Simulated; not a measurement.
# Single-point calculation of Sr3Sc

System: Sr3Sc (I4/mmm, 4 atoms in the cell).
Method: DFT PBE, scalar-relativistic, plane waves, PAW, spin-polarised.

The structure derives from a Materials Project entry. It belongs to a series of runs on one base structure; here: as before, with the keys of group rho set back to the reference's. Figures and captions count atoms from 1; the log counts them from 0 in places.

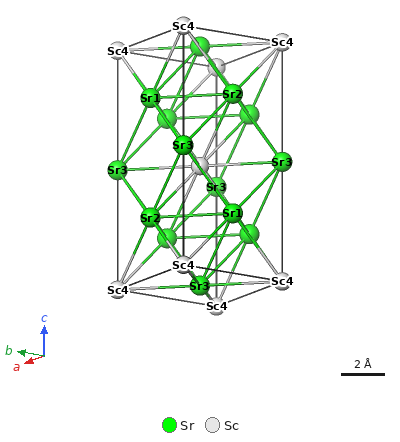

**Figure 1.** The input geometry (ball-and-stick view of the cell 2 times as large as that of the calculation, set on its symmetry axes, seen at an oblique angle; atoms are numbered from 1 in the order of the input).

**Input**
```yaml
crystal:
  lattice:
    - [-2.781317, 2.781317, 5.78673]
    - [2.781317, -2.781317, 5.78673]
    - [2.781317, 2.781317, -5.78673]
  atoms:
    - { symbol: Sr, position: [0.75, 0.25, 0.5] }
    - { symbol: Sr, position: [0.25, 0.75, 0.5] }
    - { symbol: Sr, position: [0.5, 0.5, 0.0] }
    - { symbol: Sc, position: [0.0, 0.0, 0.0], spin: 0.6 }
basis:
  ecutwfc: 360
kpoints:
  mp_grid: { kspacing: 0.65 }
hamiltonian:
  xc: pbe
scf:
  occupations: { method: methfessel_paxton, width: "0.005 Ry" }
  lower_state_search: "off"
  max_iter: 80
  convergence: { dr2_threshold: "1e-8 eV" }
output:
  forces: true
  stress: true
  eigenvalues: true
  populations: true
magnetization:
  spin_polarized: true
```

Launched with:
```bash
dft run input.yaml --threads 1 --pin off --max-ram 1331MiB --backend cpu --events-out ev --progress --plain --runs-dir out
```

**Output**
```
Warning: basis.ecutwfc = 360 eV is below the records' recommended 420 eV, and the density's cutoff is lower with it unless basis.ecutrho_ratio is high enough to keep the records' density cutoff: compare with a run at a higher cutoff
Warning: output.stress: scf.convergence.dr2_threshold = 1e-8 eV is looser than the 4e-10 eV advised for a printed stress (1e-10 eV for each atom of the cell: 4). What an SCF threshold leaves in a stress goes as its square root, and in the free energy as the threshold itself, and one threshold admits the most on a small cell: of the crystals measured, under no hybrid functional and no lock of the moments, on runs that ended without the residual-converged pass, on stresses that held no estimate of that error, the worst erred by over 100 MPa in a component at 1e-7 eV an atom and by under 5 at 1e-10. Set scf.convergence.dr2_threshold to 4e-10 eV or tighter. The threshold is an SCF's pass mark: one that does not reach it within its budget of iterations ends unconverged, or closes short of it on a stop that the run arms, and scf.convergence.dr2_threshold's page says what that costs each kind of run
Engine: dft, x86_64-unknown-linux-gnu
Pseudopotentials: kind: paw
Pseudopotential: Sr, paw, valence charge 10, recommended cutoff 420 eV (normal), Sr.paw
Pseudopotential: Sc, paw, valence charge 11, recommended cutoff 420 eV (normal), Sc.paw
Functional definition: PBE
  parameter kappa = 0.804
  parameter beta = 0.06672455060314922
  exchange = pbe_x(kappa = kappa, mu = beta*pi^2/3)
  correlation = pbe_c(beta = beta)
Crystal: 4 atoms, lattice volume = 179.058 Å³
Basis set: ecut = 360 eV, 2793 PW (Γ), exchange–correlation on 90×90×90 points (8 copies of the dense FFT grid, shifted against one another)
Bands: 25, of which v1, the nominal top of the filled ones, is band 21 counted from 1 (20 counted from 0)
Symmetry: 16 space group operations
Space group: I4/mmm (ITA 139), of the structure as read, at distance tolerance 5.6e-5 Å
Magnetic group: BNS 139.531 (UNI 1191), of the structure as read, at distance tolerance 5.6e-5 Å
k-points: 6 of 27
Non-local potential: Sr, projectors of the file, l = 0: 3, l = 1: 2, l = 2: 2
Non-local potential: Sc, projectors of the file, l = 0: 3, l = 1: 2, l = 2: 3, l = 3: 1
PAW form: soft (Blöchl's): semilocal exchange-correlation on the pseudo side does not see the compensation charge
PAW one-centre angular grid: Sr, 110 points (default); XC on 64 Gauss nodes
PAW one-centre angular grid: Sc, 590 points (default); XC on 64 Gauss nodes
Initial density: superposition of atomic densities (chi_scale 0.1, normalization cell)
Starting moments: Σ|m| = 0.6 μB on 1 of 4 sites
Initial wavefunctions: pseudopotential atomic-orbital guess
Functional: x = pbe(κ = 0.804, μ = 0.2195149727645171), c = pbe(β = 0.06672455060314922)
iter 1 solved again at ethr=1.39e-3 eV; its pass at ethr=3.10e-3 eV (dr2=5.71e-1 eV) is discarded
SCF iter   1: F=—  HF=-12767.331279 eV  |F-HF|=—  |Δ(HF+E_count)|=         —  Δρ=1.25e-2 (↑1.25e-2 ↓4.34e-3)  dr2=5.70e-1  dr2_m=7.93e-2  M=0.729 μB ∫|m|=0.729 μB  β_m=0.30  ethr=1.39e-3  ⟨swp⟩=1.0  Hψ=2011  notcnv=0
preconditioner: auto → Kerker (q_TF=auto, 2.134 Å⁻¹)  [metal: Δε(μ)=0.027 eV  Ē_g=1.739 eV  σ=0.068 eV  W_gap=0.33  n_scr=30 (ndim 8)  ℏωp=8.3 eV  f_vac=0.000  D(μ)=13.19/eV (n_scr^D=138)]
spin=Collinear: Kerker preconditioning applied to the charge; magnetization (m = ρ↑ − ρ↓) channel mixes plain (no charge-response kernel on spin).
SCF iter   2: F=—  HF=-12767.297743 eV  |F-HF|=—  |Δ(HF+E_count)|=   3.35e-2  S|Δr|=    0.00e0  Δρ=4.54e-3 (↑4.54e-3 ↓4.13e-3)  dr2=8.37e-2  dr2_m=1.78e-2  M=0.928 μB ∫|m|=0.928 μB  β_m=1.00  ethr=1.39e-3  ⟨swp⟩=2.5  Hψ=424  notcnv=0
preconditioner: auto → Resta (q_TF=auto, 2.134 Å⁻¹)  ε∞=25.1  [insulator: Δε(μ)=0.055 eV  Ē_g=1.697 eV  σ=0.068 eV  W_gap=0.52  n_scr=30 (ndim 8)  ℏωp=8.3 eV  f_vac=0.000  D(μ)=9.29/eV (n_scr^D=92)  ε∞_Penn≈25.1]
spin=Collinear: Resta preconditioning applied to the charge; magnetization (m = ρ↑ − ρ↓) channel mixes plain (no charge-response kernel on spin).
SCF iter   3: F=—  HF=-12767.322683 eV  |F-HF|=—  |Δ(HF+E_count)|=   2.49e-2  S|Δr|=    0.00e0  Δρ=2.34e-3 (↑2.34e-3 ↓1.91e-3)  dr2=4.75e-2  dr2_m=4.11e-4  M=0.998 μB ∫|m|=1.000 μB  β_m=1.00  ethr=2.04e-4  ⟨swp⟩=2.1  Hψ=353  notcnv=0
SCF iter   4: F=—  HF=-12767.327834 eV  |F-HF|=—  |Δ(HF+E_count)|=   5.15e-3  S|Δr|=    0.00e0  Δρ=6.47e-4 (↑6.47e-4 ↓4.87e-4)  dr2=3.88e-3  dr2_m=5.34e-5  M=0.998 μB ∫|m|=1.009 μB  β_m=1.00  ethr=1.16e-4  ⟨swp⟩=2.5  Hψ=424  notcnv=0
SCF iter   5: F=—  HF=-12767.327572 eV  |F-HF|=—  |Δ(HF+E_count)|=   2.61e-4  S|Δr|=    0.00e0  Δρ=5.19e-4 (↑5.19e-4 ↓5.01e-4)  dr2=1.10e-3  dr2_m=1.27e-5  M=0.999 μB ∫|m|=1.017 μB  β_m=0.30  ethr=9.45e-6  ⟨swp⟩=1.5  Hψ=324  notcnv=0
Mixer restart at iter 5: flushing history
spin-set hold released at iteration 5 (site moments contracting): the magnetisation degrees of freedom join the quasi-Newton model from the next iteration; the mixer history was flushed
SCF iter   6: F=—  HF=-12767.327594 eV  |F-HF|=—  |Δ(HF+E_count)|=   2.21e-5  S|Δr|=    0.00e0  Δρ=3.87e-4 (↑3.87e-4 ↓3.67e-4)  dr2=5.88e-4  dr2_m=6.16e-6  M=0.999 μB ∫|m|=1.017 μB  β_m=0.65  ethr=2.69e-6  ⟨swp⟩=1.2  Hψ=315  notcnv=0
SCF iter   7: F=—  HF=-12767.327678 eV  |F-HF|=—  |Δ(HF+E_count)|=   8.40e-5  S|Δr|=    0.00e0  Δρ=1.47e-4 (↑1.47e-4 ↓9.85e-5)  dr2=2.32e-4  dr2_m=2.42e-6  M=0.999 μB ∫|m|=1.021 μB  β_m=0.55  ethr=1.43e-6  ⟨swp⟩=2.0  Hψ=519  notcnv=0
SCF iter   8: F=—  HF=-12767.327660 eV  |F-HF|=—  |Δ(HF+E_count)|=   1.84e-5  S|Δr|=    0.00e0  Δρ=7.79e-5 (↑7.79e-5 ↓3.71e-5)  dr2=2.58e-5  dr2_m=2.86e-6  M=1.000 μB ∫|m|=1.021 μB  β_m=0.77  ethr=5.65e-7  ⟨swp⟩=2.0  Hψ=348  notcnv=0
SCF iter   9: F=—  HF=-12767.327671 eV  |F-HF|=—  |Δ(HF+E_count)|=   1.12e-5  S|Δr|=    0.00e0  Δρ=3.29e-5 (↑3.29e-5 ↓1.58e-5)  dr2=5.81e-6  dr2_m=3.10e-7  M=1.000 μB ∫|m|=1.022 μB  β_m=0.84  ethr=6.29e-8  ⟨swp⟩=2.0  Hψ=362  notcnv=0
SCF iter  10: F=—  HF=-12767.327709 eV  |F-HF|=—  |Δ(HF+E_count)|=   3.79e-5  S|Δr|=    0.00e0  Δρ=1.62e-5 (↑1.62e-5 ↓4.79e-6)  dr2=8.37e-7  dr2_m=1.22e-7  M=1.000 μB ∫|m|=1.023 μB  β_m=0.92  ethr=1.42e-8  ⟨swp⟩=2.0  Hψ=361  notcnv=0
SCF iter  11: F=—  HF=-12767.327710 eV  |F-HF|=—  |Δ(HF+E_count)|=   7.10e-7  S|Δr|=    0.00e0  Δρ=1.11e-5 (↑1.11e-5 ↓1.86e-6)  dr2=4.10e-7  dr2_m=5.19e-8  M=1.000 μB ∫|m|=1.023 μB  β_m=0.96  ethr=2.04e-9  ⟨swp⟩=2.0  Hψ=426  notcnv=0
SCF iter  12: F=—  HF=-12767.327710 eV  |F-HF|=—  |Δ(HF+E_count)|=   2.83e-7  S|Δr|=    0.00e0  Δρ=2.34e-6 (↑2.34e-6 ↓9.78e-7)  dr2=1.12e-8  dr2_m=2.50e-9  M=1.000 μB ∫|m|=1.023 μB  β_m=0.98  ethr=1.00e-9  ⟨swp⟩=2.3  Hψ=561  notcnv=0
SCF iter  13: F=-12767.327710 eV  HF=-12767.327710 eV  |F-HF|=2.09e-10  |Δ(HF+E_count)|=   4.32e-8  S|Δr|=    0.00e0  Δρ=5.50e-7 (↑5.50e-7 ↓2.06e-7)  dr2=9.54e-10  dr2_m=1.45e-10  M=1.000 μB ∫|m|=1.023 μB  ethr=2.44e-11  ⟨swp⟩=7.2  Hψ=1309  notcnv=0
SCF 1 converged in 13 iterations: F = -12767.327710 eV  dr2 = 9.54e-10
  greatest PAW one-centre occupation: 0.998 electrons in one spin orbital (limit 2), on the Sc atom at site 3 (counted from 0), in its partial waves of l = 0
```

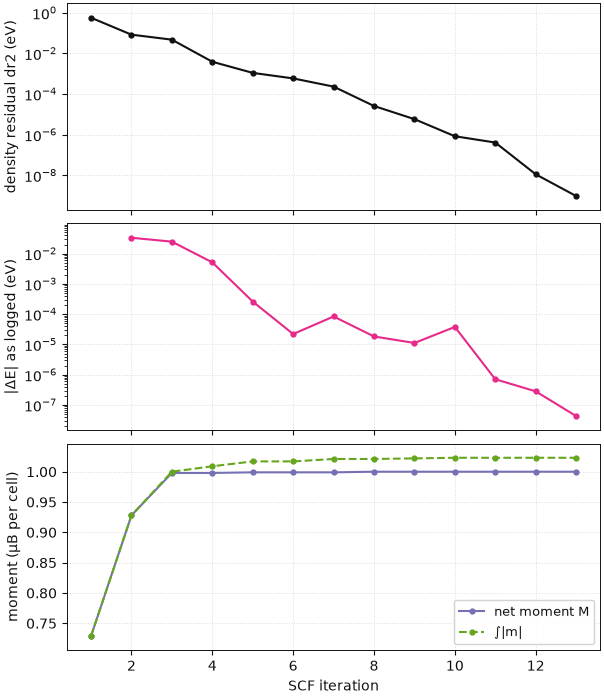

**Figure 2.** Convergence of the self-consistent field: density residual dr2, size of the energy change and magnetic moment against the SCF iteration. The residual falls at every step. The net moment goes from 0.7 to 1.0 μB per cell.

```
this state was not tested for a lower state beside it, because cold or Methfessel-Paxton smearing, or corrected tetrahedra, fill the levels in a way that the test cannot read (fill_not_monotonic; see scf.lower_state_search)
SCF converged after 13 iterations
Magnetization: 1.0000 μB (21.0000 up, 20.0000 down)
Absolute magnetization: 1.0232 μB (∫|ρ↑−ρ↓|, with the PAW one-centre terms)
Spin contamination: 0.0120 ħ² per cell (⟨S²⟩ above its minimum at these occupations)
Per-site moments (μB) at R_I (Å): [(0.04989191263944918, 1.6225176918467752), (0.04989191263944896, 1.6225176918467752), (0.045834344115080444, 1.6225176918467754), (0.5354486239831678, 1.6225176918467754)]
Free energy (F): -12767.327710 eV
Harris-Foulkes:  -12767.327710 eV  (|F-HF|=2.09e-10)
Internal energy: -12767.326794 eV  (E = F + TS)
E sigma→0 (E₀):  -12767.327481 eV
Entropy (-TS):   -0.000916 eV (-0.229 meV/atom)
Fermi energy:    5.978108 eV
--- Per-component energies (eV) ---
  E_band       = -585.624364
  E_kinetic    = 984.754957
  E_local      = -3229.626940  (includes V_loc(G=0)·N_el)
  E_nonlocal   = 692.623343
  E_hartree    = 905.531578
  E_xc         = -617.548738
  E_vxc        = -606.279547  (∫ρ·V_xc dr)
  E_paw        = -9039.685251  (= ΣΔE_a)
  E_vpaw       = -238.158568  (= ΣTr[D̂ρ^β])
  E_aug_tail   = 0.000004  (compensation charges beyond the density's cutoff)
  E_ewald      = -2463.375747
  E_smearing   = -0.000916  (= −TS)
  E_closure    = 0.000000  (closes the sum)
  Σ components = -12767.327710   (vs F -12767.327710, Δ=0.00e0)
--- Forces (eV/Å), atoms counted from 1 ---
  atom   1  Sr     0.00000000     0.00000000    -0.00000000
  atom   2  Sr    -0.00000000     0.00000000     0.00000000
  atom   3  Sr     0.00000000     0.00000000    -0.00000000
  atom   4  Sc    -0.00000000     0.00000000     0.00000000
  max |Σ_I F_I| component: 3.47e-17 eV/Å
--- Stress (GPa, compression-positive) ---
        0.173664      -0.000000       0.000000
       -0.000000       0.173664       0.000000
        0.000000       0.000000      -0.181293
  P = ⅓ Tr σ = 0.0553 GPa (0.553 kbar)
--- Band table (eV; the first three rows and the last of 12) ---
  k-point 0 ↑: bands = ["-44.8593", "-30.1684", "-30.1376", "-30.1242", "-23.4573", "-23.4573", "-23.4535", "-12.3191", "-12.2696", "-12.2696", "-12.1657", "-12.1657", "-12.1141", "-12.0570", "-12.0433", "-12.0433", "1.9457", "4.9966", "5.6112", "5.7615", "5.9153", "6.1902", "6.1902", "6.5326", "6.5326"]
  k-point 1 ↑: bands = ["-44.8593", "-30.1573", "-30.1379", "-30.1347", "-23.4575", "-23.4575", "-23.4535", "-12.3598", "-12.2475", "-12.2367", "-12.1982", "-12.1478", "-12.0990", "-12.0910", "-12.0611", "-12.0315", "3.2206", "4.8194", "5.1472", "5.7354", "5.8505", "5.9376", "6.0043", "6.2308", "6.7895"]
  k-point 2 ↑: bands = ["-44.8593", "-30.1604", "-30.1388", "-30.1310", "-23.4575", "-23.4573", "-23.4535", "-12.3063", "-12.2338", "-12.2323", "-12.1710", "-12.1654", "-12.1256", "-12.0961", "-12.0809", "-12.0542", "2.7645", "4.6870", "5.2917", "5.6133", "5.8890", "6.1441", "6.1873", "6.4348", "6.6068"]
  k-point 5 ↓: bands = ["-44.5046", "-30.1395", "-30.1294", "-30.1147", "-23.1095", "-23.1093", "-23.0694", "-12.2442", "-12.2408", "-12.2377", "-12.1729", "-12.0995", "-12.0986", "-12.0888", "-12.0629", "-12.0569", "3.9157", "4.1126", "4.4508", "5.7633", "6.2239", "6.3599", "6.5099", "7.0012", "7.0579"]
--- Löwdin populations: 4 sites ---
  site symbol       q [e]    m [muB]
     0     Sr      9.3430    -0.0137
     1     Sr      9.3430    -0.0137
     2     Sr      9.3475    -0.0174
     3     Sc     11.3343     0.6758
  spilling = 0.039806 (of n_electrons = 41.000000)
```

**File populations.tsv**
```
# site	symbol	l	j	q_up	q_dn
# orbitals = lowdin
# n_electrons = 41.000000
# spilling = 0.039806
0	Sr	0_4S	-	0.993766	0.993833
0	Sr	0_5S	-	0.673953	0.687707
0	Sr	1_4P	-	2.996959	2.996823
1	Sr	0_4S	-	0.993766	0.993833
1	Sr	0_5S	-	0.673953	0.687707
1	Sr	1_4P	-	2.996959	2.996823
2	Sr	0_4S	-	0.994130	0.994186
2	Sr	0_5S	-	0.674232	0.691639
2	Sr	1_4P	-	2.996709	2.996652
3	Sc	0_3S	-	0.997756	0.997784
3	Sc	0_4S	-	0.793274	0.768802
3	Sc	1_3P	-	2.999531	2.999547
3	Sc	2_3D	-	1.214500	0.563116
```

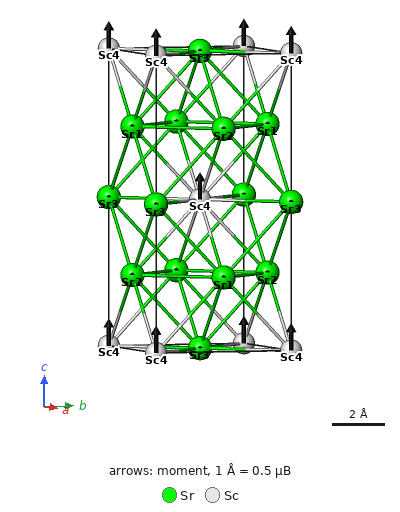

**Figure 3.** Magnetic moments of the sites as black arrows (ball-and-stick view of the cell 2 times as large as that of the calculation, set on its symmetry axes, seen at an oblique angle; atoms are numbered from 1 in the order of the input); small moments hardly show. The run is collinear, so the axis drawn is arbitrary. Site moments: Sc4 (0.54 μB). They are counted near the atoms and needn't add up to the moment of the cell.

**Summary**

- outcome: converged
- space group (tolerance 0.01 Å): I4/mmm (139)
- electrons treated: 41
- free energy: −12767.3277 eV
- Fermi energy: 5.978 eV
- gap on the k-point mesh: none (metallic)
- net moment of the cell: 1.00 μB
- integrated absolute moment: 1.02 μB
- pressure: 0.06 GPa
- largest force (length of the vector): under 0.001 eV/Å
- hardware: 1 thread of an x86-64 CPU, shared host
- wall time: 9.6 s
- peak memory: 0.43 GiB

**Notes**

Warnings of the run: the cutoff is below the recommended one; the state was not tested for a lower one; the SCF threshold is looser than advised for the printed stress.
